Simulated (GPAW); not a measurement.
**BaO (Fm-3m): how ε∞ follows the gap**

The empty bands of BaO (Fm-3m) are shifted up rigidly by Δ, and ε∞ is computed for each shift.

Cell: a, b, c = 3.889, 3.889, 3.889 Å (primitive vectors), 2 atoms.

Method: GPAW 26.7.0, PBE, RPA, k-mesh 11×11×11, local fields up to 50 eV, Lorentzian half width 0.15 eV.

Launch of the response step: `OMP_NUM_THREADS=1 python df.py`. The series took 2.4 min in all, its band step included, on 1 thread of Arm Neoverse V1, with other jobs on the host.

```tsv
Δ (eV)	ε∞
0.00	?
0.40	3.932
0.80	3.792
1.20	3.669
1.60	3.558
2.00	3.458
```

With one effective transition at E₀ and fixed dipole strength, ε∞ − 1 = A/(E₀ + Δ), so 1/(ε∞ − 1) is linear in Δ.

Working, on the rows shown:

| x = Δ (eV) | y = 1/(ε∞ − 1) |
| --- | --- |
| 0.4 | 0.341064 |
| 0.8 | 0.358166 |
| 1.2 | 0.374672 |
| 1.6 | 0.39093 |
| 2 | 0.406835 |

Means: x̄ = 1.2, ȳ = 0.37433. Σ(x − x̄)(y − ȳ) = 0.06572, Σ(x − x̄)² = 1.6. Slope = 0.06572 / 1.6 = 0.04108; intercept = ȳ − slope · x̄ = 0.32504. Turned back into ε∞, the line misses the rows shown by at most 0.0035.

Q: Predict the last column of the withheld row from the fit.

A: At x = 0 the line gives y = 0.32504, that is 4.077. The run gave 4.091, so the extrapolation is off by 0.014, 2 % of the range in the table.

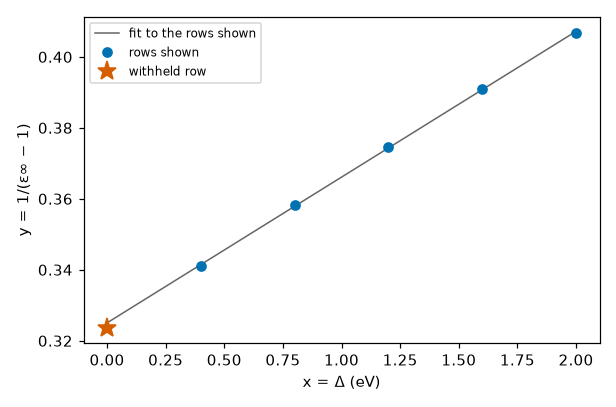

Refitted with all rows, the slope is 0.04162 and the intercept 0.32424. These give E₀ = intercept/slope = 7.8 eV, far above the least direct gap of 2.07 eV: most of the screening comes from transitions well over the edge. Over the first step ε∞ falls by 10 % per eV. The cell comes from an older database entry, whose edges can be off by a per cent or so. Excitons are left out; PBE gaps are as a rule too small. The values come from a sum over the points of one k-mesh and carry its error, which grows as the direct gap shrinks. This version of GPAW has incomplete matrix elements in the optical limit, which can lower ε − 1 by up to a tenth where first-row anions or d states rule. Spin-orbit coupling is left out.

[Logs are printed without paths, hosts, clocks, repeated set-up lines and the standing remarks that a program may print on its own settings, such as how far it seeks lower states.]
